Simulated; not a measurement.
# V_O (+2) in a 80-atom cell of Al2O3 (R-3c)

How does the lattice of Al2O3 (R-3c) respond to V_O at charge +2, and which states lie at the filling edge? The model is a cell of 80 host atoms with 1 O taken out.

Method: plane-wave PAW DFT, PBEsol; relaxation and single points of a defect supercell at fixed charge in a uniform background.

## 1. Set-up

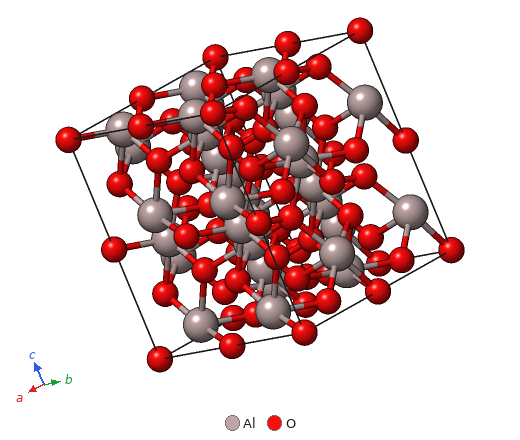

The starting structure, seen slightly off an axis (aluminium light grey, oxygen red). Bonds to atoms that aren't drawn are left out. Some periodic images of atoms are drawn too.

The cell holds 79 atoms: 32 Al and 47 O. Its edges and angles: a = 9.970 Å, b = 9.970 Å, c = 9.970 Å, α = 55.3°, β = 55.3°, γ = 55.3°. It derives from Al2O3 (space group R-3c). Nearest the centre at fractional (0.625, 0.278, 0.472): Al41 at 1.81 Å, Al2 at 1.81 Å, Al53 at 1.91 Å, Al52 at 1.91 Å, O16 at 2.45 Å, O79 at 2.45 Å, O57 at 2.55 Å, O18 at 2.55 Å. The cell carries charge +2.

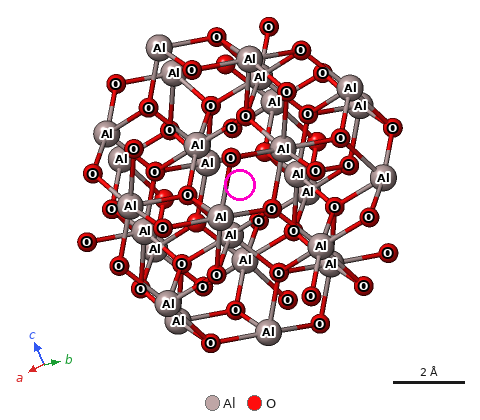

The atoms within 5 Å of the centre. A ring marks the centre wherever it is empty.

Coordinates:

```xyz
79
Lattice="4.6301 2.6732 8.4150 -4.6301 2.6732 8.4150 0.0000 -5.3464 8.4150" Properties=species:S:1:pos:R:3 pbc="T T T"
Al    0.0000    0.0000    8.1788
Al    0.0000    0.0000   10.7549
Al    0.0000    0.0000    1.8675
Al    0.0000    0.0000    4.4437
O     0.8990   -1.3366    5.2594
O     1.6070    0.1103    7.3631
O    -1.6070   -0.1103    5.2594
O     0.7080    1.4469    5.2594
O    -0.7080   -1.4469    7.3631
O    -0.8990    1.3366    7.3631
Al    0.0000   -2.6732   12.3863
Al    0.0000   -2.6732   14.9624
Al    0.0000   -2.6732    6.0750
Al    0.0000   -2.6732    8.6512
O     0.8990   -4.0098    9.4669
O     1.6070   -2.5629   11.5706
O    -1.6070   -2.7835    9.4669
O     0.7080   -1.2263    9.4669
O    -0.7080   -4.1201   11.5706
O    -0.8990   -1.3366   11.5706
Al   -2.3151    1.3366   12.3863
Al   -2.3151    1.3366   14.9624
Al   -2.3151    1.3366    6.0750
Al   -2.3151    1.3366    8.6512
O    -1.4160    0.0000    9.4669
O    -0.7080    1.4469   11.5706
O    -3.9221    1.2263    9.4669
O    -1.6070    2.7835    9.4669
O    -3.0231   -0.1103   11.5706
O    -3.2141    2.6732   11.5706
Al   -2.3151   -1.3366   16.5938
Al   -2.3151   -1.3366   19.1699
Al   -2.3151   -1.3366   10.2825
Al   -2.3151   -1.3366   12.8587
O    -1.4160   -2.6732   13.6744
O    -0.7080   -1.2263   15.7781
O    -3.9221   -1.4469   13.6744
O    -1.6070    0.1103   13.6744
O    -3.0231   -2.7835   15.7781
O    -3.2141    0.0000   15.7781
Al    2.3151    1.3366   12.3863
Al    2.3151    1.3366   14.9624
Al    2.3151    1.3366    6.0750
Al    2.3151    1.3366    8.6512
O     3.2141    0.0000    9.4669
O     3.9221    1.4469   11.5706
O     0.7080    1.2263    9.4669
O     3.0231    2.7835    9.4669
O     1.4160    2.6732   11.5706
Al    2.3151   -1.3366   16.5938
Al    2.3151   -1.3366   19.1699
Al    2.3151   -1.3366   10.2825
Al    2.3151   -1.3366   12.8587
O     3.2141   -2.6732   13.6744
O     3.9221   -1.2263   15.7781
O     0.7080   -1.4469   13.6744
O     3.0231    0.1103   13.6744
O     1.6070   -2.7835   15.7781
O     1.4160    0.0000   15.7781
Al    0.0000    2.6732   16.5938
Al    0.0000    2.6732   19.1699
Al    0.0000    2.6732   10.2825
Al    0.0000    2.6732   12.8587
O     0.8990    1.3366   13.6744
O     1.6070    2.7835   15.7781
O    -1.6070    2.5629   13.6744
O     0.7080    4.1201   13.6744
O    -0.7080    1.2263   15.7781
O    -0.8990    4.0098   15.7781
Al    0.0000    0.0000   20.8013
Al    0.0000    0.0000   23.3774
Al    0.0000    0.0000   14.4900
Al    0.0000    0.0000   17.0662
O     0.8990   -1.3366   17.8818
O     1.6070    0.1103   19.9856
O    -1.6070   -0.1103   17.8818
O     0.7080    1.4469   17.8818
O    -0.7080   -1.4469   19.9856
O    -0.8990    1.3366   19.9856
```

Screening for the image-charge correction: ε∞ = (3.29, 3.29, 3.26), ε0 = (9.66, 9.66, 11.75), from a response run on this crystal (DFPT, PBEsol) at that run's own cell.

The relaxed host is scaled by −3.0 % along all axes; the dielectric constants are those of the unstrained host.

The cell's shortest repeat is 9.3 Å.

## 2. Relaxing the atoms, PBEsol

Each atom starts 0.05 Å or so off its site in a random direction: a symmetric start keeps its symmetry, and would miss off-centre moves and Jahn–Teller distortions. Forces are taken at one point at (¼, ¼, ¼). The cell holds 2 electrons fewer than the neutral one, with a uniform background that keeps it neutral on the whole.

qp2.relax/input.yaml reads:

```yaml
crystal:
  lattice:
    - [2.31505308, 1.33659652, 4.20749386]
    - [-2.31505308, 1.33659652, 4.20749386]
    - [0.0, -2.67319304, 4.20749386]
  atoms:
    - { symbol: Al, position: [0.6479532, 0.6479532, 0.6479532] }
    - { symbol: Al, position: [0.8520468, 0.8520468, 0.8520468] }
    - { symbol: Al, position: [0.1479532, 0.1479532, 0.1479532] }
    - { symbol: Al, position: [0.3520468, 0.3520468, 0.3520468] }
    - { symbol: O, position: [0.44416831, 0.05583169, 0.75] }
    - { symbol: O, position: [0.94416831, 0.25, 0.55583169] }
    - { symbol: O, position: [0.05583169, 0.75, 0.44416831] }
    - { symbol: O, position: [0.75, 0.44416831, 0.05583169] }
    - { symbol: O, position: [0.25, 0.55583169, 0.94416831] }
    - { symbol: O, position: [0.55583169, 0.94416831, 0.25] }
  supercell: [2, 2, 2]
  defects: [{ vacancy: 48 }]
total_charge: 2
basis:
  ecutwfc: 420
  xc_grid: 2
hamiltonian:
  xc: pbesol
  pseudopotentials: { kind: paw, paw: { folder: soft_1 }, xc_functional: pbe }
kpoints:
  mp_grid: { grid: [1, 1, 1], shift: [0.25, 0.25, 0.25] }
scf:
  occupations: { method: fixed }
  max_iter: 60
output:
  forces: true
  charged_corrections: { epsilon: [3.29, 3.29, 3.26], static_epsilon: [9.66, 9.66, 11.75] }
relax:
  f_tol: 0.02
  max_steps: 80
  random_displacement: { amplitude: 0.05, seed: 7629 }
checkpoint:
  write: "../qp2.relax.run"
  compress: false
  write_wavefunctions: true
  write_every: 100000
```

On the command line:

```
$ dft run input.yaml --threads 4 --pin off --max-ram 7536MiB --backend cpu --events-out ev --progress --plain --runs-dir out
```

Numbers of over 12 decimals in the logs are rounded to 6 here.

Output:

```text
[... repeated set-up lines and file paths are left out, and long positions are rounded to six places ...]
Engine: dft, aarch64-unknown-linux-gnu
Pseudopotentials: kind: paw
Pseudopotential: Al, paw, valence charge 3, recommended cutoff 420 eV (normal), soft_1/Al.paw
Pseudopotential: O, paw, valence charge 6, recommended cutoff 420 eV (normal), soft_1/O.paw
Functional definition: PBEsol
  exchange = pbesol_x
  correlation = pbesol_c
Crystal: 79 atoms, lattice volume = 624.922 Å³
Basis set: ecut = 420 eV, 12233 PW (Γ), exchange–correlation on 144×144×144 points (8 copies of the dense FFT grid, shifted against one another)
Bands: 267, of which v1, the nominal top of the filled ones, is band 188 counted from 1 (187 counted from 0)
Symmetry: 1 space group operations
k-points: 1
Non-local potential: Al, projectors of the file, l = 0: 2, l = 1: 2, l = 2: 1
Non-local potential: O, projectors of the file, l = 0: 2, l = 1: 2, l = 2: 1
PAW form: soft (Blöchl's): semilocal exchange-correlation on the pseudo side does not see the compensation charge
PAW frozen core: Al, regenerated for the run's functional, and the local potential with it (the file was generated under x = pbe(κ = 0.804, μ = 0.219515), c = pbe(β = 0.066725))
PAW frozen core: O, regenerated for the run's functional, and the local potential with it (the file was generated under x = pbe(κ = 0.804, μ = 0.219515), c = pbe(β = 0.066725))
PAW one-centre angular grid: Al, 110 points (default); XC on 64 Gauss nodes
PAW one-centre angular grid: O, 110 points (default); XC on 64 Gauss nodes
Initial density: superposition of atomic densities (chi_scale 0.1, normalization cell, long waves kept (reshape's long-wave potential 0.18 eV rms))
Initial wavefunctions: pseudopotential atomic-orbital guess
Functional: x = pbesol(κ = 0.804, μ = 0.123457), c = pbesol(β = 0.046)
SCF iter   1: F=—  HF=-43317.548552 eV  |F-HF|=—  |Δ(HF+E_count)|=         —  Δρ=1.45e-1  dr2=1.23e2  ethr=3.10e-3  ⟨swp⟩=4.0  Hψ=818  notcnv=0  defer=77
preconditioner: auto → Resta (q_TF=auto, 2.507 Å⁻¹)  ε∞=3.2  [insulator: Δε(μ)=4.127 eV  Ē_g=19.407 eV  n_scr=168 (ndim 8)  ℏωp=28.8 eV  f_vac=0.000  ε∞_Penn≈3.2]
SCF iter   2: F=—  HF=-43281.929403 eV  |F-HF|=—  |Δ(HF+E_count)|=    3.56e1  Δρ=4.50e-2  dr2=7.40e0  ethr=3.10e-3  ⟨swp⟩=3.0  Hψ=471  notcnv=0  defer=76
SCF iter   3: F=—  HF=-43280.015299 eV  |F-HF|=—  |Δ(HF+E_count)|=    1.91e0  Δρ=2.28e-2  dr2=1.67e0  ethr=1.97e-3  ⟨swp⟩=2.0  Hψ=278  notcnv=0  defer=76
SCF iter   4: F=—  HF=-43279.664450 eV  |F-HF|=—  |Δ(HF+E_count)|=   3.51e-1  Δρ=2.69e-3  dr2=3.61e-2  ethr=4.44e-4  ⟨swp⟩=3.0  Hψ=336  notcnv=0  defer=77
SCF iter   5: F=—  HF=-43279.664513 eV  |F-HF|=—  |Δ(HF+E_count)|=   6.34e-5  Δρ=1.42e-3  dr2=9.52e-3  ethr=9.61e-6  ⟨swp⟩=3.0  Hψ=383  notcnv=0  defer=77
SCF iter   6: F=—  HF=-43279.664126 eV  |F-HF|=—  |Δ(HF+E_count)|=   3.87e-4  Δρ=3.80e-4  dr2=7.60e-4  ethr=2.53e-6  ⟨swp⟩=2.0  Hψ=401  notcnv=0  defer=77
SCF iter   7: F=—  HF=-43279.664298 eV  |F-HF|=—  |Δ(HF+E_count)|=   1.72e-4  Δρ=2.59e-4  dr2=3.25e-4  ethr=2.02e-7  ⟨swp⟩=2.0  Hψ=381  notcnv=0  defer=77
SCF iter   8: F=—  HF=-43279.664255 eV  |F-HF|=—  |Δ(HF+E_count)|=   4.34e-5  Δρ=4.69e-5  dr2=1.41e-5  ethr=8.65e-8  ⟨swp⟩=2.0  Hψ=365  notcnv=0  defer=77
SCF iter   9: F=-43279.664257 eV  HF=-43279.664259 eV  |F-HF|=2.25e-6  |Δ(HF+E_count)|=   4.86e-6  Δρ=2.49e-5  dr2=2.98e-6  ethr=2.66e-9  ⟨swp⟩=4.0  Hψ=709  notcnv=0
SCF 1 converged in 9 iterations: F = -43279.664257 eV  dr2 = 2.98e-6
  greatest PAW one-centre occupation: 0.862 electrons in one spin orbital (limit 2), on the O atom at site 56 (counted from 0), in its partial waves of l = 0
relax step   1: F+E_penalty+E_count = -43279.66425718 eV  Δ(F+E_penalty+E_count) = +0.000e0 eV  max|allowed force component| = 3.804e0 eV/Å  Δτ_max = 0.0000 Å  (9 SCF iters, dr2 threshold 1.00e-5 eV, accepted)
[... the SCF cycles and remarks between the steps are left out from here to the last step ...]
relax step   2: F+E_penalty+E_count = -43282.34260934 eV  Δ(F+E_penalty+E_count) = -2.678e0 eV  max|allowed force component| = 2.245e0 eV/Å  Δτ_max = 0.0933 Å  (6 SCF iters, dr2 threshold 1.00e-4 eV, accepted)
relax step   3: F+E_penalty+E_count = -43283.91120636 eV  Δ(F+E_penalty+E_count) = -1.569e0 eV  max|allowed force component| = 6.980e-1 eV/Å  Δτ_max = 0.1644 Å  (6 SCF iters, dr2 threshold 1.00e-4 eV, accepted)
relax step   4: F+E_penalty+E_count = -43284.02211397 eV  Δ(F+E_penalty+E_count) = -1.109e-1 eV  max|allowed force component| = 5.452e-2 eV/Å  Δτ_max = 0.0388 Å  (5 SCF iters, dr2 threshold 4.71e-5 eV, accepted)
SCF iter   1: F=—  HF=-43284.022806 eV  |F-HF|=—  |Δ(HF+E_count)|=         —  Δρ=2.82e-4  dr2=4.57e-4  ethr=9.95e-7  ⟨swp⟩=5.0  Hψ=523  notcnv=0  defer=77
SCF iter   2: F=—  HF=-43284.022677 eV  |F-HF|=—  |Δ(HF+E_count)|=   1.29e-4  Δρ=1.35e-4  dr2=1.09e-4  ethr=1.21e-7  ⟨swp⟩=2.0  Hψ=415  notcnv=0  defer=77
SCF iter   3: F=—  HF=-43284.022641 eV  |F-HF|=—  |Δ(HF+E_count)|=   3.57e-5  Δρ=4.68e-5  dr2=9.83e-6  ethr=2.89e-8  ⟨swp⟩=2.0  Hψ=334  notcnv=0  defer=74
SCF iter   4: F=—  HF=-43284.022916 eV  |F-HF|=—  |Δ(HF+E_count)|=   2.75e-4  Δρ=1.25e-5  dr2=9.60e-7  ethr=2.62e-9  ⟨swp⟩=2.0  Hψ=364  notcnv=0  defer=74
SCF iter   5: F=-43284.022916 eV  HF=-43284.022916 eV  |F-HF|=3.93e-8  |Δ(HF+E_count)|=   7.22e-9  Δρ=3.99e-6  dr2=8.72e-8  ethr=2.66e-11  ⟨swp⟩=3.0  Hψ=1001  notcnv=0
SCF 5 converged in 5 iterations: F = -43284.022916 eV  dr2 = 8.72e-8
relax step   5: F+E_penalty+E_count = -43284.02291615 eV  Δ(F+E_penalty+E_count) = -8.022e-4 eV  max|allowed force component| = 3.741e-3 eV/Å  Δτ_max = 0.0041 Å  (5 SCF iters, accepted)
NSCF: frozen V_eff on 1 k-points
the band table was solved once a step of the walk had ended and its energy, with any forces and stress, was formed, with the checks that follow a solve (1411 applications of the Hamiltonian). They found nothing against the state; [...]
SCF converged after 5 iterations
Free energy (F): -43284.022916 eV
Harris-Foulkes:  -43284.022916 eV  (|F-HF|=3.93e-8)
Internal energy: -43284.022916 eV  (E = F + TS)
E sigma→0 (E₀):  -43284.022916 eV
Fermi energy:    8.547414 eV
--- Per-component energies (eV) ---
  E_band       = 745.960722
  E_kinetic    = 9041.990629
  E_local      = -15129.028306  (includes V_loc(G=0)·N_el)
  E_nonlocal   = 2808.477162
  E_hartree    = 5795.254046
  E_xc         = -4629.871533
  E_vxc        = -5348.785627  (∫ρ·V_xc dr)
  E_paw        = -22052.086687  (= ΣΔE_a)
  E_vpaw       = -2217.230302  (= ΣTr[D̂ρ^β])
  E_aug_tail   = 0.037366  (compensation charges beyond the density's cutoff)
  E_ewald      = -19121.066575
  E_core_change = 2.270982  (= ΣΔE_core)
  E_smearing   = -0.000000  (= −TS)
  E_closure    = 0.000000  (closes the sum)
  E_deformation_potential = 40.352597  (in the stress; not in F)
  Σ components = -43284.022916   (vs F -43284.022916, Δ=0.00e0)
--- Forces (eV/Å), atoms counted from 1 ---
  atom   1  Al     0.00018280     0.00235416     0.00184738
  atom   2  Al    -0.00129259     0.00055638     0.00063657
  [... 13 atoms left out ...]
  atom  16  O     -0.00374151    -0.00131535    -0.00027522
  [... 1 atom left out ...]
  atom  18  O      0.00042770    -0.00113244    -0.00212788
  [... 22 atoms left out ...]
  atom  41  Al     0.00121939     0.00060162    -0.00084560
  [... 3 atoms left out ...]
  atom  45  O     -0.00085892    -0.00037890     0.00032414
  [... 6 atoms left out ...]
  atom  52  Al     0.00009558     0.00302138    -0.00048737
  atom  53  Al    -0.00174865     0.00133662     0.00131287
  [... 2 atoms left out ...]
  atom  56  O     -0.00076168    -0.00076167     0.00048012
  atom  57  O      0.00030520    -0.00078676     0.00221660
  [... 21 atoms left out ...]
  atom  79  O      0.00214110     0.00142682    -0.00025883
  max |Σ_I F_I| component: 4.93e-5 eV/Å
--- Charged-cell corrections in eV (Makov–Payne, q = +2.000 e, ε = [9.660, 9.660, 11.750]) ---
  F (periodic)     = -43284.022916  (uncorrected; the corrections below are reported, never added to it)
  E_corr1          = +0.943504  (monopole, q²α_M/2ε̄L, of the cell on which ε is isotropic)
  F Makov-Payne    = -43283.079412  (F + E_corr1; no measured alignment; for a localised charge, not one spread in a band: unchecked)
  no potential alignment in this run, which stands beside a crystal: run the host's input off dft write-host-input, and read the two finished runs by dft place-levels (neither reads a slab, a wire or a sheet, whose cell leaves a vacuum)
--- Band table (eV) ---
  k-point 0: bands = ["-11.1119", "-10.5436", "-10.1242", "-10.0570", [... 259 left out ...] "22.2817", "22.3227", "22.3744", "22.4241"]
--- Relaxed structure (5 steps of the walk, 5 accepted, 0 SCFs on fresh bases) ---
  F+E_penalty+E_count = -43284.02291615 eV   max|allowed force component| = 3.741e-3 eV/Å
  atoms:
    - { symbol: Al, position: [0.321437, 0.322909, 0.321740] }
    - { symbol: Al, position: [0.400403, 0.443100, 0.419609] }
    [... 13 atoms left out ...]
    - { symbol: O, position: [0.477135, 0.131125, 0.764226] }
    [... 1 atom left out ...]
    - { symbol: O, position: [0.379375, 0.225032, 0.527032] }
    [... 22 atoms left out ...]
    - { symbol: Al, position: [0.848284, 0.330454, 0.306951] }
    [... 3 atoms left out ...]
    - { symbol: O, position: [0.717788, 0.038540, 0.376142] }
    [... 6 atoms left out ...]
    - { symbol: Al, position: [0.568428, 0.056762, 0.582930] }
    - { symbol: Al, position: [0.680260, 0.167128, 0.693285] }
    [... 2 atoms left out ...]
    - { symbol: O, position: [0.530908, 0.373914, 0.711495] }
    - { symbol: O, position: [0.869315, 0.223022, 0.525021] }
    [... 21 atoms left out ...]
    - { symbol: O, position: [0.771561, 0.985832, 0.618921] }
```

Elapsed: 69 s, on 4 threads of Arm Neoverse N1, shared host; peak memory 1.3 GiB.

The steps of the relaxation:

```
step  energy less that of the first step (eV)  largest force component (eV/Å)
   1                                   0.0000                          3.8038
   2                                  -2.6784                          2.2452
   3                                  -4.2469                          0.6980
   4                                  -4.3579                          0.0545
   5                                  -4.3587                          0.0037
```

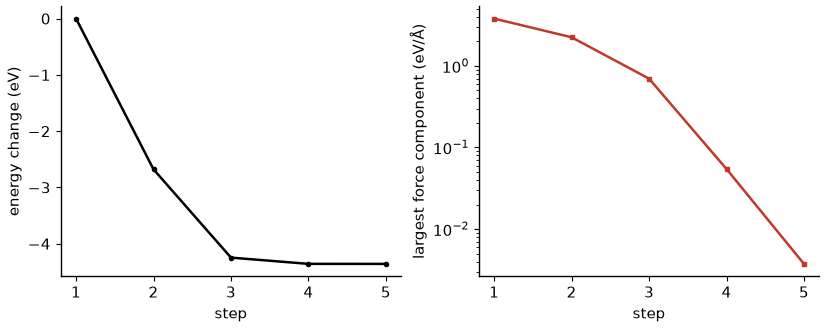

Energy and largest force along the relaxation.

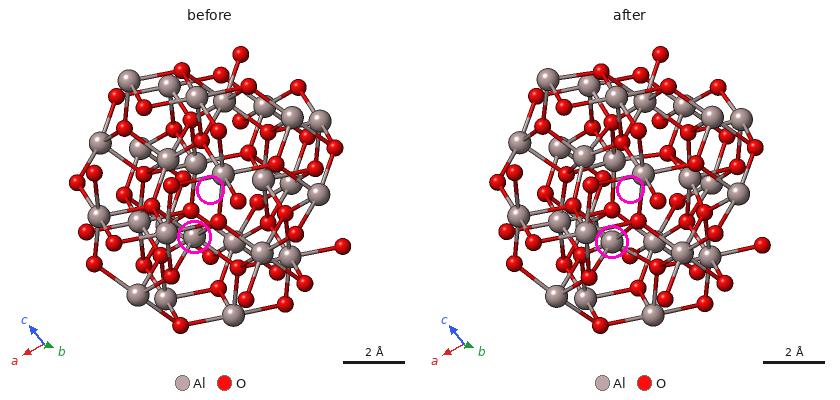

Before and after: the atoms that start within 5 Å of the centre. Al41, which moves most, is ringed if it is among them. A ring with no atom in it marks the empty centre.

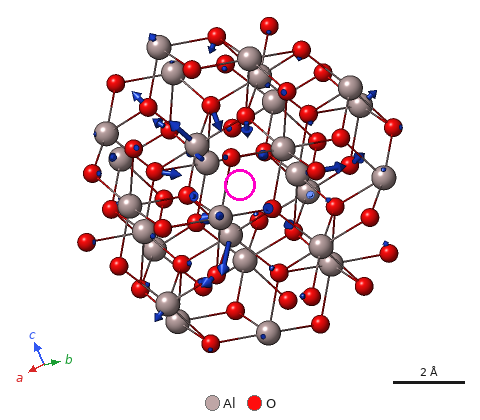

Displacements in the relaxation from the typed sites near the centre, exaggerated, the mean shift taken out; the longest in the cell stands for 0.23 Å. A ring marks the centre wherever it is empty.

The atoms that moved most (Å, from the sites as typed, ahead of the random displacement, the mean shift of all atoms taken out):

```
atom      dx      dy      dz  length
Al41   0.086   0.174   0.121   0.229
 Al2  -0.194   0.012  -0.121   0.229
Al52   0.058  -0.108  -0.111   0.165
Al53   0.065  -0.104   0.111   0.165
 O79  -0.089   0.053   0.016   0.105
 O16  -0.001   0.104  -0.016   0.105
  O7   0.064   0.037   0.064   0.098
 O25  -0.064  -0.037  -0.064   0.098
```

The largest force component ends at 0.0037 eV/Å, within the tolerance of 0.02 eV/Å. The energy fell by 4.36 eV, counted from the randomly displaced start.

The atoms nearest to the centre after the run:

```
atom  distance (Å)
Al41         2.029
 Al2         2.039
Al53         2.075
Al52         2.082
 O79         2.346
 O16         2.350
 O57         2.476
 O18         2.488
```

(Continued in part 2 of 2.)

[Logs are printed without paths, hosts, clocks, repeated set-up lines and the standing remarks that a program may print on its own settings, such as how far it seeks lower states.]

[Hosts, paths, dates, database ids (printed as entryN), source tags and the programs' standing remarks are cut or masked in the printed files.]

[A defect's name tells the site on which it was built; relaxed atoms can leave that site.]

[For some hosts the program warned that the k-mesh of the response run may be too coarse for force constants and the static dielectric constant; such warnings are not shown here.]
